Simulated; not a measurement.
Below: the site moment of EuSiPt, space group P2_13.

Method: PBE with U = 6 eV on Eu f; plane-wave spin-polarised DFT, collinear, default PAW files, self-consistent single point. Settings: cutoff 420 eV, 6×6×6 k-mesh, Fermi-Dirac occupations, smearing width 0.15 eV, initial order ferro ++++, supercell matrix ([1, 0, 0], [0, 1, 0], [0, 0, 1]), start orbitals atoms, starting moments 7 7 7 7 0 0 0 0 0 0 0 0 μB. The run is spin-polarised, with a total moment of 28.23 μB a cell. The program's warnings: filled band counts differ across k points and stability check not made. Functional: PBE with U = 6 eV on Eu f. The state is ferromagnetic and need not be the lowest. The cell is a computed entry of a database, at its computed volume; whether it is the phase that this substance takes at low temperature was not checked, so the results belong to this structure alone. The 4f shell is half filled, so it carries no orbital moment to first order.

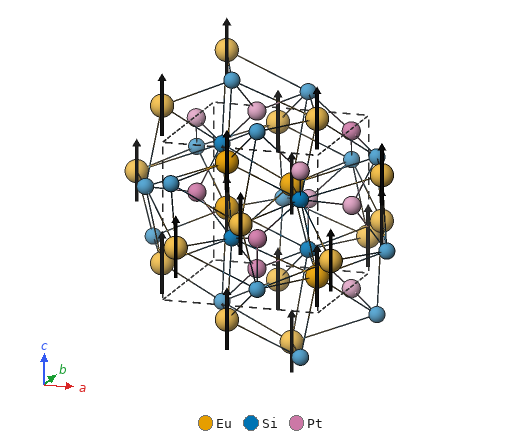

Site moment as arrows, the longest 6.91 μB. Up and down stand for the sign. Arrows give size and sign along the axis of quantisation, drawn up and down the page. Some periodic images of atoms are drawn too.

Question: What are the main numbers here, and why do they look so?

By Hund's rule a half-filled 4f shell holds seven parallel spins, so Eu carries about 7 μB. The site moments add up to 27.49 μB, near the cell's 28.23 μB; the rest lies between the atoms. Symmetry leaves 3 kinds of site among the 12 atoms, and equivalent atoms carry values of equal size. Of the site moment by atom, the largest in size is 6.91 μB, on Eu1.

Site moment by atom:

```tsv
atom	site moment (μB)
Eu1	6.91
Eu2	6.91
Eu3	6.91
Eu4	6.91
Si5	-0.01
Si6	-0.01
Si7	-0.01
Si8	-0.01
Pt9	-0.03
Pt10	-0.03
Pt11	-0.03
Pt12	-0.03
```

Cost of the run (SCF, PBE+U, spin-polarised, EuSiPt, 12 atoms, k-mesh 6×6×6, cutoff 420 eV): 2.6 min of wall time on 4 threads of Arm Neoverse V1, shared host.

[Logs and program files are shortened in this print: banners, set-up blocks, solver, clock and traceback lines can be left out without a mark of their own.]

[Logs are printed without paths, hosts, clocks, repeated set-up lines and the standing remarks that a program may print on its own settings, such as how far it seeks lower states.]

[Hosts, paths, dates, database ids (printed as entryN), source tags and the programs' standing remarks are cut or masked in the printed files.]

[Where a cell is said to come from a database of computed structures, the database is the Materials Project.]
